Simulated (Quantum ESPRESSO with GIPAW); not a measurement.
# Parts of the ³¹P shielding in P₂O₃

P₂O₃, monoclinic, space group P2₁/m (No. 11). Shieldings were computed by the GIPAW method with PBEsol in Quantum ESPRESSO, after the atoms had been relaxed in the given cell. The method adds up four parts: the currents of the core electrons, of the valence electrons as smooth waves, and two corrections for what these waves miss close to the nucleus, one diamagnetic and one paramagnetic.

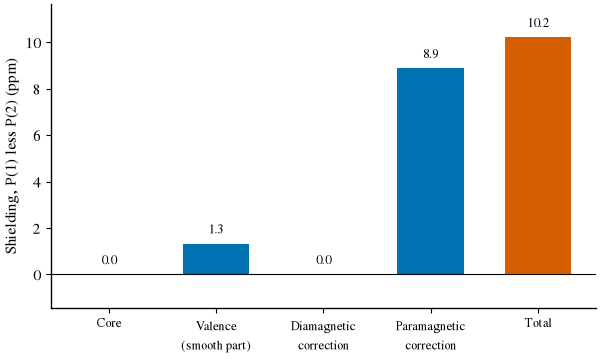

| site | neighbours | core | valence | diamagnetic corr. | paramagnetic corr. | shielding (ppm) |
| --- | --- | --- | --- | --- | --- | --- |
| P(2) | three O at 1.66 Å | 907.9 | −42.2 | −3.4 | −693.9 | 168.3 |
| P(3) | three O at 1.66 Å | 907.9 | −41.5 | −3.5 | −694.2 | 168.8 |
| P(1) | three O at 1.65 to 1.67 Å | 907.9 | −40.9 | −3.4 | −685.0 | 178.6 |

P(1) is shielded by 10.2 ppm more than P(2). Most of this, 8.9 ppm, comes from the paramagnetic correction. The core, though it shields strongly, is taken from the free atom and drops out of the difference. The paramagnetic part depends on how easily the field mixes filled with empty states around the atom, which is where neighbours and bonds tell.

Measured cost of this study's runs, whether or not they are used above (PBEsol, P2O3, 20 atoms, k-mesh 3×2×2, cutoff 55 Ry), all on 4 MPI ranks of Arm Neoverse V2, shared host:

| program | run | wall time |
| --- | --- | --- |
| Quantum ESPRESSO's pw.x | SCF | 2.1 min |
| Quantum ESPRESSO's gipaw.x | NMR shieldings | 13 min |

Each time is that of one step. Some steps read the files of earlier runs, which need not all be listed here.

[This study's Quantum ESPRESSO runs used a patched development version (8.0dev).]
